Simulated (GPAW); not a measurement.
# NaYS2 (R-3m): G0W0 on several meshes in GPAW

Wanted: mesh dependence and cost of G0W0 for NaYS2 (R-3m).

Method: LDA and many-body steps on it, plane waves, in GPAW 26.7.0.

## 1. The structure

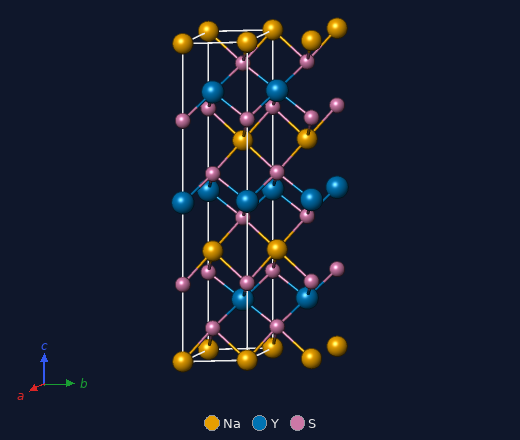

Start, viewed slightly off an axis; sodium orange, yttrium blue, sulfur pink. 1×2×1 cells are drawn. This picture shows the conventional cell, with its axes. Bonds to atoms that aren't drawn are left out. Some periodic images of atoms are drawn too.

As a file:

```cif
data_structure
_symmetry_space_group_name_H-M 'R-3m:H'
_symmetry_Int_Tables_number 166
_cell_length_a 3.9604
_cell_length_b 3.9604
_cell_length_c 19.8670
_cell_angle_alpha 90.000
_cell_angle_beta 90.000
_cell_angle_gamma 120.000
_cell_volume 269.86
loop_
_atom_site_label
_atom_site_type_symbol
_atom_site_symmetry_multiplicity
_atom_site_Wyckoff_symbol
_atom_site_fract_x
_atom_site_fract_y
_atom_site_fract_z
_atom_site_occupancy
Na1 Na 3 a 0.00000 0.00000 0.00000 1
Y1 Y 3 b 0.66667 0.33333 0.83333 1
S1 S 6 c 0.33333 0.66667 0.90927 1
```

The cell and positions come from the Crystallography Open Database and are kept as given unless a step says otherwise.

## 2. Empty states on the mesh, 4×4×4 mesh, 214 bands

This step: GPAW 26.7.0; DFT, LDA, plane waves, PAW.

The sums over transitions need many empty states on a uniform mesh; this step solves for them.

Input file run.py:

```python
import json
import numpy as np
from gpaw.mpi import world
from gpaw import GPAW

calc = GPAW('gs.gpw').fixed_density(kpts={'size': (4, 4, 4), 'gamma': True},
    parallel={'domain': 1, 'band': 1},
    txt='nscf.txt')
calc.diagonalize_full_hamiltonian(nbands=214)
calc.write('full.gpw', mode='all')
res = {}
kpts = calc.get_ibz_k_points()
res['kpts'] = kpts
res['eigenvalues'] = [calc.get_eigenvalues(kpt=k) for k in range(len(kpts))]
res['n_electrons'] = calc.get_number_of_electrons()

if world.rank == 0:
    with open('result.json', 'w') as f:
        json.dump(res, f, default=lambda x: x.tolist())
```

Started as:

```
mpirun -n 4 gpaw python run.py
```

Numbers of over 12 decimals in the logs are rounded to 6 here.

The program printed:

```text
Diagonalizing LCAO Hamiltonian
Converting LCAO to pw mode
convergence criteria:
- Maximum integral of absolute [eigenst]ate change: 4e-08 eV^2 / valence electron
maximum number of iterations: 100

SCF iterations
|iter     |     time |      energy | eigst |  dens |
|iter:   1|  |             | +0.39 |       |
|iter:   2|  |             | -1.03 |       |
|iter:   3|  |             | -2.15 |       |
[...]
|iter:   8|  |             | -6.38 |       |
|iter:   9|  |             | -7.20 |       |
|iter:  10|  |             | -7.65c|       |
SCF steps: 10
  __  _  _
 | _ |_)|_||  |
 |__||  | ||/\| - 26.7.0

Input parameters:
  mode=PW(ecut=450.000000),
  convergence={'density': 1e-06, 'bands': -3},
  gpts=array([35, 35, 35]),
  kpts=MonkhorstPack(size=(4, 4, 4), gamma=True),
  maxiter=100,
  nbands=23,
  occupations=Occupations(name='fermi-dirac', width=0.001, fixmagmom=False),
  parallel={'domain': 1, 'band': 1},
  xc=XC(name='LDA')
Matrix size: 1951x1951
# Writing to full.gpw (mode='all')
  [... matrices ...]

timing:  # [seconds]
  Total: 33.791  # ━━━━━━━━━━━━━━━━━━━━━━━━━━━━━━━━━━━━━━━━━━━━━━━━━━━━━━━━━━
```

The job ended after 42 s (4 MPI ranks of Arm Neoverse V2, shared host; peak memory 2.1 GiB; 2.8 min of CPU time).

This step gave:

```yaml
gap: 2.109 eV
k_of_the_valence_top: 0, 0, 0
k_of_the_conduction_bottom: 0.5, 0.5, 0
least_direct_gap: 2.931 eV
k_points_computed: 13
lowest_point_of_the_top_converged_band_above_the_valence_top: 89.0631 eV
```

On this mesh the gap is 2.109 eV.

## 3. 4×4×4

G0W0 replaces the xc potential by the self-energy, built once from these orbitals. Only a window of levels is corrected, while the sums run over the empty bands that the input names.

This step: G0W0 on LDA, plane waves, PAW.

Input file run.py:

```python
import json
import numpy as np
from gpaw.mpi import world
from gpaw.response.g0w0 import G0W0

gw = G0W0('full.gpw',
    filename='gw',
    kpts=[0, 10],
    bands=(13, 17),
    ecut=60,
    nbands=94,
    integrate_gamma='WS',
    ppa=True)
gw.calculate()
res = {mode: {k: v for k, v in r.items() if k != 'sigma_eskwn'}
       for mode, r in gw.all_results.items()}

if world.rank == 0:
    with open('result.json', 'w') as f:
        json.dump(res, f, default=lambda x: x.tolist())
```

Started as:

```
mpirun -n 4 gpaw python run.py
```

The program printed:

```text
Using integrator: PointIntegrator
FrequencyGridDescriptor(from 0.000+0.000j to 0.000+27.211j eV, 2 points)
Nonperiodic BCs:  [False False False]
Using integrator: PointIntegrator
FrequencyGridDescriptor(from 0.000+0.000j to 0.000+27.211j eV, 2 points)
Nonperiodic BCs:  [False False False]
  ___  _ _ _
 |   || | | |
 | | || | | |
 |__ ||_____|
 |___|

BZ k-points: Symmetries present (total): 12

  [... matrices ...]
64 k-points: 4 x 4 x 4 Monkhorst-Pack grid + [1/8,1/8,1/8]
13 k-points in the irreducible part of the Brillouin zone
       k-points in crystal coordinates                weights
   0:     0.00000000    0.00000000    0.00000000          1/64
   1:     0.25000000    0.00000000   -0.25000000          6/64
   2:     0.25000000    0.00000000    0.00000000          6/64
   3:     0.25000000    0.25000000   -0.25000000          6/64
   4:     0.25000000    0.25000000    0.00000000          6/64
   5:     0.25000000    0.25000000    0.25000000          2/64
   6:     0.50000000    0.00000000    0.00000000          3/64
   7:     0.50000000    0.25000000   -0.25000000          6/64
   8:     0.50000000    0.25000000    0.00000000         12/64
   9:     0.50000000    0.25000000    0.25000000          6/64
          ...
  12:     0.50000000    0.50000000    0.50000000          1/64

Distributing spins, k-points and bands (1 x 2 x 4) over 4 processes
Number of blocks: 1

Quasi particle states:
k-points (IBZ indices): [0, 10]
Band range: (13, 17)
  [... matrices ...]
Computational parameters:
Plane wave cut-off: 60 eV
Number of bands: 94
Coulomb cutoff: None
Broadening: 0.1 eV

fxc modes: GW
Kernel: RPA
Using Godby-Needs plasmon-pole approximation:
  Fitting energy: i*E0, E0 = 1.000 Hartree
Summing all q:

Calculating screened Coulomb potential
No Coulomb truncation
FrequencyGridDescriptor(from 0.000+0.000j to 0.000+27.211j eV, 2 points)
Removing empty qpoint cache files...

Calculating chi0 body with:
    Ground state adapter containing:
    Number of spins: 1
    Number of kpoints: 64
    Number of irreducible kpoints: 13
    Number of completely occupied states: 15
    Number of partially occupied states: 15
    Occupied states memory: 9.813309 M / cpu

    Linear response parametrization:
    q_c: [0.0, 0.0, 0.0]
    Number of frequency points: 2
    Planewave cutoff: 60.0
    Number of bands: 94
    Number of planewaves: 105
    Broadening (eta): 1e-06
    comm.size: 4
    kncomm.size: 4
    blockcomm.size: 1

    Memory estimate of potentially large arrays:
        chi0_wGG: 0.336456 M / cpu
Integrating chi0 body.

Symmetries of q_c:
    Direct symmetries (Uq -> q): 12
    Indirect symmetries (TUq -> q): 0
In total 12 allowed symmetries.

  [... matrices ...]
13 groups of equivalent kpoints. 79.6875% reduction.

Integral kind: response function
Integrating chi0 head and wings.

Symmetries of q_c:
    Direct symmetries (Uq -> q): 12
    Indirect symmetries (TUq -> q): 0
In total 12 allowed symmetries.

  [... matrices ...]
13 groups of equivalent kpoints. 79.6875% reduction.

Integral kind: response function wings

Calculating chi0 body with:
    Ground state adapter containing:
    Number of spins: 1
    Number of kpoints: 64
    Number of irreducible kpoints: 13
    Number of completely occupied states: 15
    Number of partially occupied states: 15
    Occupied states memory: 9.813309 M / cpu

[... the further q-points ...]

Results:
f:      Occupation numbers
eps:     KS-eigenvalues [eV]
vxc:     KS vxc [eV]
exx:     Exact exchange [eV]
sigma:   Self-energies [eV]
dsigma:  Self-energy derivatives
Z:       Renormalization factors
qp:      QP-energies [eV]

k-point 0 (0): (0.000, 0.000, 0.000)                GW
band       f     eps     vxc     exx   sigma  dsigma       Z      qp
                                                                   GW
  13   1.000   3.468 -15.483 -18.123   2.216  -0.271   0.787   3.134
  14   1.000   3.468 -15.483 -18.123   2.216  -0.271   0.787   3.134
  15   0.000   6.825 -13.738  -7.838  -4.056  -0.236   0.809   8.317
  16   0.000   6.825 -13.738  -7.838  -4.056  -0.236   0.809   8.317

k-point 1 (10): (0.500, 0.500, 0.000)                GW
band       f     eps     vxc     exx   sigma  dsigma       Z      qp
                                                                   GW
  13   1.000   2.598 -14.623 -17.630   2.413  -0.277   0.783   2.132
  14   1.000   2.645 -14.869 -17.904   2.443  -0.275   0.784   2.181
  15   0.000   5.576 -11.888  -7.041  -3.485  -0.226   0.816   6.688
  16   0.000   8.537 -14.288  -8.053  -4.296  -0.246   0.803  10.094
```

Wall time 1.9 min (4 MPI ranks); peak memory 2.1 GiB.

This step gave:

```
G0W0 gap on the points computed              : 3.554 eV
least direct G0W0 gap on the computed points : 4.507 eV
Z at the valence top                         : 0.7869
Z at the conduction bottom                   : 0.8158
starting gap on the mesh                     : 2.109 eV
k of the valence top                         : 0, 0, 0
k of the conduction bottom                   : 0.5, 0.5, 0
```

The gap on the mesh goes from 2.11 eV to 3.55 eV, a correction of +1.44 eV.

## 4. Empty states on the mesh, 2×2×2 mesh, 104 bands

This step: DFT, LDA, plane waves, PAW.

Input file run.py:

```python
import json
import numpy as np
from gpaw.mpi import world
from gpaw import GPAW

calc = GPAW('gs.gpw').fixed_density(kpts={'size': (2, 2, 2), 'gamma': True},
    nbands=121,
    convergence={'bands': 104},
    txt='nscf.txt')
calc.write('full.gpw', mode='all')
res = {}
kpts = calc.get_ibz_k_points()
res['kpts'] = kpts
res['eigenvalues'] = [calc.get_eigenvalues(kpt=k) for k in range(len(kpts))]
res['n_electrons'] = calc.get_number_of_electrons()

if world.rank == 0:
    with open('result.json', 'w') as f:
        json.dump(res, f, default=lambda x: x.tolist())
```

Started as:

```
mpirun -n 4 gpaw python run.py
```

The program printed:

```text
Diagonalizing LCAO Hamiltonian
Converting LCAO to pw mode
convergence criteria:
- Maximum integral of absolute [eigenst]ate change: 4e-08 eV^2 / valence electron
maximum number of iterations: 100

SCF iterations
|iter     |     time |      energy | eigst |  dens |
|iter:   1|  |             | +3.90 |       |
|iter:   2|  |             | +2.68 |       |
|iter:   3|  |             | +1.51 |       |
[...]
|iter:  13|  |             | -6.89 |       |
|iter:  14|  |             | -7.32 |       |
|iter:  15|  |             | -7.71c|       |
SCF steps: 15
  __  _  _
 | _ |_)|_||  |
 |__||  | ||/\| - 26.7.0

Input parameters:
  mode=PW(ecut=450.000000),
  convergence={'bands': 104},
  gpts=array([35, 35, 35]),
  kpts=MonkhorstPack(size=(2, 2, 2), gamma=True),
  maxiter=100,
  nbands=121,
  occupations=Occupations(name='fermi-dirac', width=0.001, fixmagmom=False),
  parallel={},
  xc=XC(name='LDA')
# Writing to full.gpw (mode='all')
  [... matrices ...]

timing:  # [seconds]
  Total: 0.025  # ━━━━━━━━━━━━━━━━━━━━━━━━━━━━━━━━━━━━━━━━━━━━━━━━━━━━━━━━━━━
```

The job ended after 14 s (4 MPI ranks; peak memory 0.96 GiB).

Numbers from this step:

| Property | Result |
| --- | --- |
| gap | 2.109 eV |
| k of the valence top | 0, 0, 0 |
| k of the conduction bottom | 0.5, 0.5, 0 |
| least direct gap | 2.931 eV |
| k points computed | 4 |
| lowest point of the top converged band, above the valence top | 47.87 eV |

On this mesh the gap is 2.109 eV.

## 5. 2×2×2

This step: G0W0 on LDA, plane waves, PAW.

Input file run.py:

```python
import json
import numpy as np
from gpaw.mpi import world
from gpaw.response.g0w0 import G0W0

gw = G0W0('full.gpw',
    filename='gw',
    kpts=[0, 2],
    bands=(13, 17),
    ecut=60,
    nbands=94,
    integrate_gamma='WS',
    ppa=True)
gw.calculate()
res = {mode: {k: v for k, v in r.items() if k != 'sigma_eskwn'}
       for mode, r in gw.all_results.items()}

if world.rank == 0:
    with open('result.json', 'w') as f:
        json.dump(res, f, default=lambda x: x.tolist())
```

Started as:

```
mpirun -n 4 gpaw python run.py
```

The program printed:

```text
Using integrator: PointIntegrator
FrequencyGridDescriptor(from 0.000+0.000j to 0.000+27.211j eV, 2 points)
Nonperiodic BCs:  [False False False]
Using integrator: PointIntegrator
FrequencyGridDescriptor(from 0.000+0.000j to 0.000+27.211j eV, 2 points)
Nonperiodic BCs:  [False False False]
  ___  _ _ _
 |   || | | |
 | | || | | |
 |__ ||_____|
 |___|

BZ k-points: Symmetries present (total): 12

  [... matrices ...]
8 k-points: 2 x 2 x 2 Monkhorst-Pack grid + [1/4,1/4,1/4]
4 k-points in the irreducible part of the Brillouin zone
       k-points in crystal coordinates                weights
   0:     0.00000000    0.00000000    0.00000000          1/8
   1:     0.50000000    0.00000000    0.00000000          3/8
   2:     0.50000000    0.50000000    0.00000000          3/8
   3:     0.50000000    0.50000000    0.50000000          1/8

Distributing spins, k-points and bands (1 x 2 x 4) over 4 processes
Number of blocks: 1

Quasi particle states:
k-points (IBZ indices): [0, 2]
Band range: (13, 17)
  [... matrices ...]
Computational parameters:
Plane wave cut-off: 60 eV
Number of bands: 94
Coulomb cutoff: None
Broadening: 0.1 eV

fxc modes: GW
Kernel: RPA
Using Godby-Needs plasmon-pole approximation:
  Fitting energy: i*E0, E0 = 1.000 Hartree
Summing all q:

Calculating screened Coulomb potential
No Coulomb truncation
FrequencyGridDescriptor(from 0.000+0.000j to 0.000+27.211j eV, 2 points)
Removing empty qpoint cache files...

Calculating chi0 body with:
    Ground state adapter containing:
    Number of spins: 1
    Number of kpoints: 8
    Number of irreducible kpoints: 4
    Number of completely occupied states: 15
    Number of partially occupied states: 15
    Occupied states memory: 9.813309 M / cpu

    Linear response parametrization:
    q_c: [0.0, 0.0, 0.0]
    Number of frequency points: 2
    Planewave cutoff: 60.0
    Number of bands: 94
    Number of planewaves: 105
    Broadening (eta): 1e-06
    comm.size: 4
    kncomm.size: 4
    blockcomm.size: 1

    Memory estimate of potentially large arrays:
        chi0_wGG: 0.336456 M / cpu
Integrating chi0 body.

Symmetries of q_c:
    Direct symmetries (Uq -> q): 12
    Indirect symmetries (TUq -> q): 0
In total 12 allowed symmetries.

  [... matrices ...]
4 groups of equivalent kpoints. 50.0% reduction.

Integral kind: response function
Integrating chi0 head and wings.

Symmetries of q_c:
    Direct symmetries (Uq -> q): 12
    Indirect symmetries (TUq -> q): 0
In total 12 allowed symmetries.

  [... matrices ...]
4 groups of equivalent kpoints. 50.0% reduction.

Integral kind: response function wings

Calculating chi0 body with:
    Ground state adapter containing:
    Number of spins: 1
    Number of kpoints: 8
    Number of irreducible kpoints: 4
    Number of completely occupied states: 15
    Number of partially occupied states: 15
    Occupied states memory: 9.813309 M / cpu

    Linear response parametrization:
[... the further q-points ...]

Results:
f:      Occupation numbers
eps:     KS-eigenvalues [eV]
vxc:     KS vxc [eV]
exx:     Exact exchange [eV]
sigma:   Self-energies [eV]
dsigma:  Self-energy derivatives
Z:       Renormalization factors
qp:      QP-energies [eV]

k-point 0 (0): (0.000, 0.000, 0.000)                GW
band       f     eps     vxc     exx   sigma  dsigma       Z      qp
                                                                   GW
  13   1.000   3.468 -15.483 -18.557   2.556  -0.274   0.785   3.061
  14   1.000   3.468 -15.483 -18.557   2.555  -0.274   0.785   3.060
  15   0.000   6.825 -13.738  -7.646  -4.228  -0.240   0.806   8.328
[...]
k-point 1 (2): (0.500, 0.500, 0.000)                GW
band       f     eps     vxc     exx   sigma  dsigma       Z      qp
                                                                   GW
[...]
15   0.000   5.576 -11.888  -6.783  -3.706  -0.229   0.813   6.714
  16   0.000   8.537 -14.288  -7.969  -4.400  -0.249   0.801  10.074
```

Run time: 11 s. Hardware: 4 MPI ranks; peak memory 1.4 GiB; 42 s of CPU time.

This step gave:

```
G0W0 gap on the points computed              : 3.653 eV
least direct G0W0 gap on the computed points : 4.570 eV
Z at the valence top                         : 0.7849
Z at the conduction bottom                   : 0.8133
starting gap on the mesh                     : 2.109 eV
k of the valence top                         : 0, 0, 0
k of the conduction bottom                   : 0.5, 0.5, 0
```

Against G0W0 in GPAW (4×4×4 mesh, 94 bands, screening to 60 eV, Godby-Needs plasmon pole), the gap moves by +0.100 eV.

## 6. The runs together

Times are wall times on 4 MPI ranks of Arm Neoverse V2, shared host, good to a factor of about two.

| run | mesh | bands | screening cutoff (eV) | DFT gap (eV) | gap on the mesh (eV) | direct (eV) | time |
| --- | --- | --- | --- | --- | --- | --- | --- |
| 4×4×4 | 4×4×4 | 94 | 60 | 2.109 | 3.554 | 4.507 | 1.9 min |
| 2×2×2 | 2×2×2 | 94 | 60 | 2.109 | 3.653 | 4.570 | 11 s |

## 7. What came out

| Quantity | Value |
| --- | --- |
| 4×4×4 | 3.554 eV |
| 2×2×2 | 3.653 eV |
| known limits | not at the basis limit; no spin-orbit coupling; coarse k mesh |

**Reading.** 2×2×2: +0.100 eV against 4×4×4. Bands and cutoff are finite, so the gap is not at the basis limit. The miss can reach some tenths of an eV and take either sign; the mesh is an error of its own. These stock PAW sets were not made for GW. In the G0W0 runs levels were corrected at 2 k points alone, so a gap called «on the mesh» is the least over those, and an edge elsewhere would be missed. The many-body steps are scalar-relativistic: spin-orbit coupling is not in them.

[Paths, hosts, dates, memory and timing lines, banners, echoed tables and standing remarks are left out of the program output.]

[Logs are printed without paths, hosts, clocks, repeated set-up lines and the standing remarks that a program may print on its own settings, such as how far it seeks lower states.]

[Runs of the session that timed out or met a known fault of the program may be left out.]

[Hosts, paths, dates, database ids (printed as entryN), source tags and the programs' standing remarks are cut or masked in the printed files.]
